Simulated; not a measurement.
## Single-point calculation of In2As3

The run: single-point calculation of In2As3, multiplicity 2. Method and program: UKS PBEsol/STO-3G.

Some settings of this run were made unusual or wrong on purpose. The geometry comes from this level: r2SCAN-D4/def2-SVP. Figures and captions count atoms from 1; the log counts them from 0 in places.

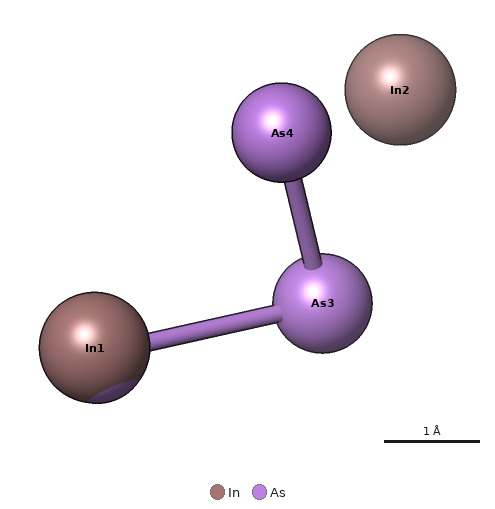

The input geometry (ball-and-stick view, seen at a tilt; atoms are numbered from 1 in the order of the input). Sticks mark near contacts.

**Input**
```yaml
crystal:
  periodic: [false, false, false]
  atoms:
    - {symbol: In, position_ang: [-1.575131, -0.531322, 1.997916]}
    - {symbol: In, position_ang: [2.064083, 0.446732, -1.353838]}
    - {symbol: As, position_ang: [0.235644, 1.065180, 0.866193]}
    - {symbol: As, position_ang: [-1.204122, 0.502359, -0.804897]}
    - {symbol: As, position_ang: [-1.575131, -0.481322, 2.047916]}
basis:
  gaussian: {orbitals: STO-3G}
magnetization: {spin_polarized: true, initial_magnetization: 1}
hamiltonian: {xc: {name: PBEsol}}
scf: {omitted_lower_state_checks: [starts]}
output: {forces: true}
```

Launched with:
```bash
dft run in.yaml --threads 4 --pin off --events-out ev --progress --plain --max-ram 8704MiB
```

**Log**
```
Functional definition: PBEsol
  name "PBEsol"
  cite "Perdew et al., Phys. Rev. Lett. 100, 136406 (2008) doi:10.1103/PhysRevLett.100.136406"
  cite "Perdew, Burke & Ernzerhof, Phys. Rev. Lett. 77, 3865 (1996) doi:10.1103/PhysRevLett.77.3865"
  parent pbesol
  exchange = pbesol_x
  correlation = pbesol_c
these checks for a lower state are left out or cut short: starts
1457 factors; their error is unknown
mean field evaluation 1: about -307176.6798 eV, gradient 4.2e2 eV
mean field evaluation 2: about -305999.4361 eV, gradient 2.1e2 eV
mean field evaluation 4: about -307160.1381 eV, gradient 1.5e2 eV
mean field evaluation 8: about -307563.6920 eV, gradient 2.5e1 eV
mean field evaluation 16: about -307577.9227 eV, gradient 1.5e-5 eV
a density is far from that of the atoms, so the factors are made again for it
1394 factors; integrals over basis functions are off by at most 2.5e-5 eV
mean field -307577.91659693 eV, -11303.2799511372 hartree, gradient 1.7e-5 eV, S^2 0.754256; 0 other end points of the search recorded, 0 dependent functions left out
the calculation of the forces begins
reference -307577.91662402 eV, -11303.2799521329 hartree; 99, 98 occupied and 9, 10 virtual orbitals, 1394 factors
Total energy: -307577.91662402 eV, -11303.2799521329 hartree
Atom 0 at    -1.575131    -0.531322     1.997916 Å, force    59.089433 -2730329.139041 -2730438.606040 eV/Å
Atom 1 at     2.064083     0.446732    -1.353838 Å, force    -3.617903     0.744949     2.376729 eV/Å
Atom 2 at     0.235644     1.065180     0.866193 Å, force     7.594118     2.034784    -5.137012 eV/Å
Atom 3 at    -1.204122     0.502359    -0.804897 Å, force     0.043704    -2.480625     2.443268 eV/Å
Atom 4 at    -1.575131    -0.481322     2.047916 Å, force   -63.109352 2730328.839933 2730438.923055 eV/Å
Dipole moment:    -2.445970    -2.110254     3.491182 e Å
Checks for a lower state left out: starts
```

**Outcome**

| quantity | value |
| --- | --- |
| outcome | converged |
| total energy | −307577.9166 eV |
| ⟨S²⟩ | 0.754 |
| SCF solution under orbital rotations | stable |
| largest force (length of the vector) | 3861345.917 eV/Å |
| dipole moment | 22.85 D |
| hardware | 4 threads of Arm Neoverse V2, 23 GiB of memory available, shared host |
| wall time | 6 s (CPU time 22 s) |
| peak memory | 0.22 GiB |

**What went wrong**

This input holds a deliberate fault: two atoms are placed far too close. The run converged all the same; its numbers are those of the faulty input and shouldn't be used.
